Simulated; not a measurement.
Run report: AlH₂SBrF₂, single-point calculation

System: AlH₂SBrF₂.
Method: RKS PBE0-D4/def2-TZVPP.

The geometry is a transition state. The reaction was set up to form Al1–Br6 and S2–H5 and to break Al1–S2 and H5–Br6 (atoms counted from 1 in the order of the input); sticks are drawn by distance alone. The geometry comes from this level: PBE0-D4/def2-TZVP.

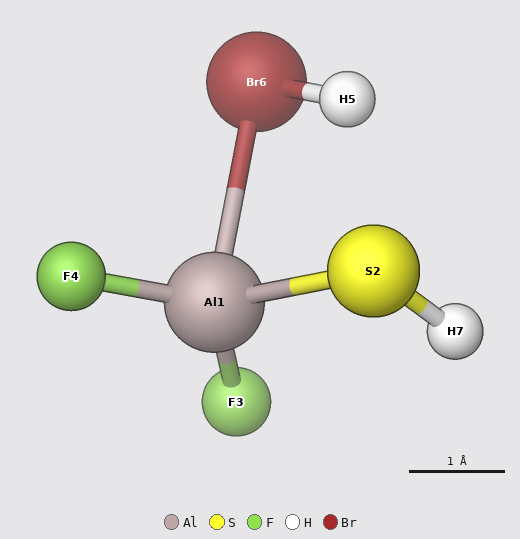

Figure 1. The input geometry (ball-and-stick view, seen at a tilt; atoms are numbered from 1 in the order of the input). Sticks mark near contacts. Bond lengths as drawn: Al–Br 2.67 Å, Al–F 1.64 Å, Al–S 2.21 Å, Br–H 1.46 Å and H–S 1.35 Å.

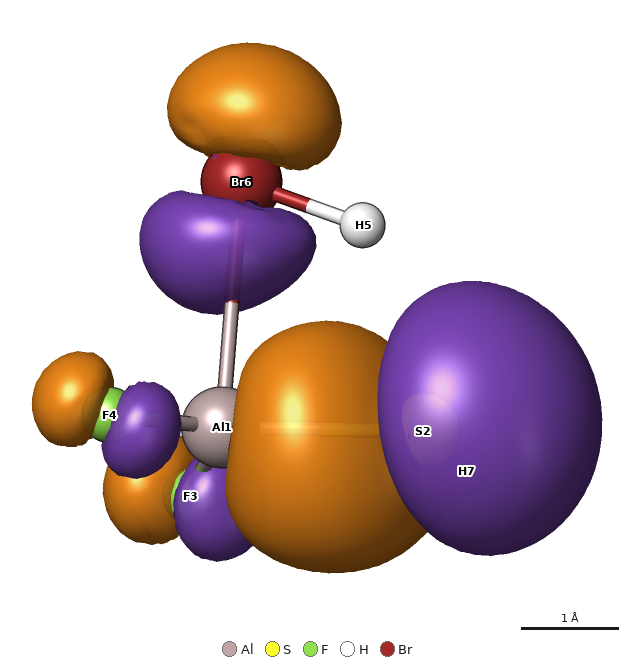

Figure 2. The HOMO−1 at ±0.08 Å⁻³ᐟ² (orange and purple are the two phases), seen face on. Its energy is −9.36 eV.

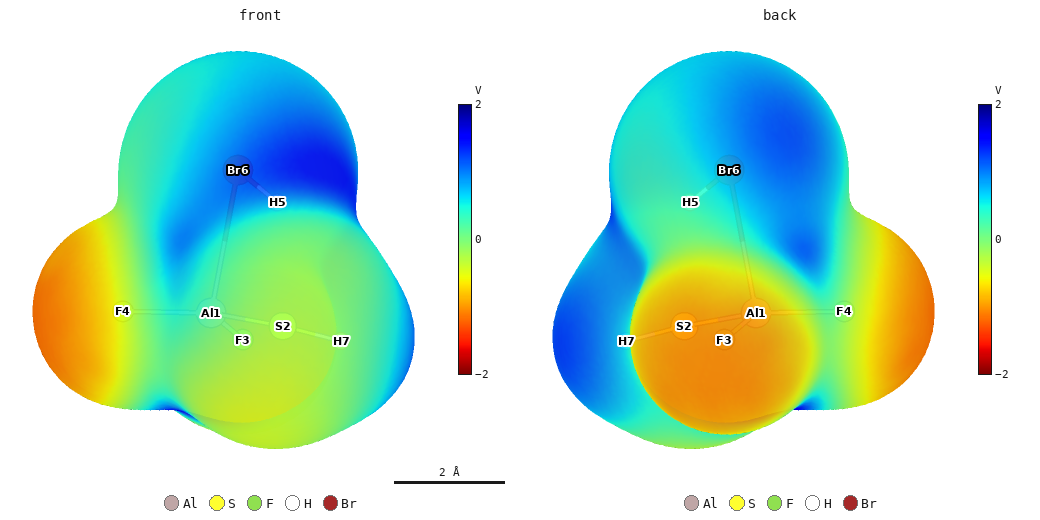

Figure 3. The electrostatic potential painted on the density surface at 0.001 e/bohr³, seen at a tilt and from behind; red is negative and blue positive.

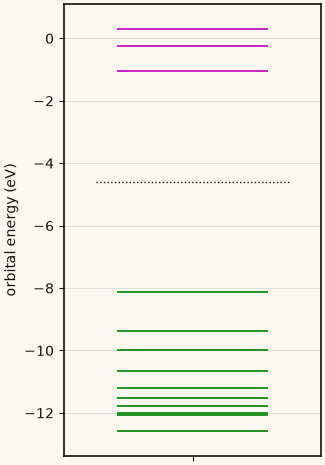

Figure 4. Orbital energies near the frontier; the dotted line parts filled from empty levels, and levels within 0.02 eV of each other stand side by side. Highest filled −8.14 eV, lowest empty −1.04 eV, 7.10 eV apart.

The input and output of the run follow.

### The input
```yaml
crystal:
  periodic: [false, false, false]
  atoms:
    - {symbol: Al, position_ang: [-0.847088, -0.175171, 0.050940]}
    - {symbol: S, position_ang: [0.904876, -1.331199, -0.637971]}
    - {symbol: F, position_ang: [-1.578315, 0.822058, -1.031235]}
    - {symbol: F, position_ang: [-1.696797, -0.799052, 1.309372]}
    - {symbol: H, position_ang: [1.524903, 0.537154, 0.721889]}
    - {symbol: Br, position_ang: [0.700845, 1.559500, 1.359287]}
    - {symbol: H, position_ang: [0.991576, -0.613190, -1.772283]}
basis:
  gaussian: {orbitals: def2-TZVPP}
hamiltonian: {xc: pbe0, dispersion: d4}
output: {orbitals: {seedname: orbitals}}
```

Launch command:
```bash
dft run in.yaml --threads 8 --pin off --events-out ev --progress --plain --max-ram 19148MiB
```

### The program's output
```
Functional definition: PBE0
  name "PBE0"
  cite "Adamo & Barone, J. Chem. Phys. 110, 6158 (1999) doi:10.1063/1.478522"
  cite "Perdew, Burke & Ernzerhof, Phys. Rev. Lett. 77, 3865 (1996) doi:10.1103/PhysRevLett.77.3865"
  parent pbe
  parameter a = 0.25
  parameter kappa = 0.804
  parameter beta = 0.06672455060314922
  exchange = (1 - a)*pbe_x(kappa = kappa, mu = beta*pi^2/3) + a*exact_x
  correlation = pbe_c(beta = beta)
1458 factors; their error is unknown
mean field evaluation 1: about -92928.8580 eV, gradient 5.4e1 eV
mean field evaluation 2: about -92921.8245 eV, gradient 9.1e1 eV
mean field evaluation 4: about -92933.2073 eV, gradient 2.0e0 eV
mean field evaluation 8: about -92933.2190 eV, gradient 1.6e-2 eV
mean field evaluation 16: about -92933.6901 eV, gradient 1.4e-4 eV
mean field -92933.69011815 eV, -3415.2501191243 hartree, gradient 5.9e-5 eV, S^2 0.000000; 0 other end points of the search recorded, 0 dependent functions left out
reference -92933.69014813 eV, -3415.2501202260 hartree; 42, 42 occupied and 180, 180 virtual orbitals, 1458 factors
Total energy: -92933.85677683 eV, -3415.2562437180 hartree
```

### Summary

- outcome: converged
- total energy: −92933.8568 eV
- mean-field energy: −92933.6901 eV
- dispersion energy: −0.1666 eV
- SCF solution under orbital rotations: stable
- HOMO: −8.14 eV
- LUMO: −1.04 eV
- hardware: 8 threads of AMD EPYC, 31 GiB of memory available, shared host
- wall time: 1.7 s (CPU time 11 s)
- peak memory: 0.75 GiB
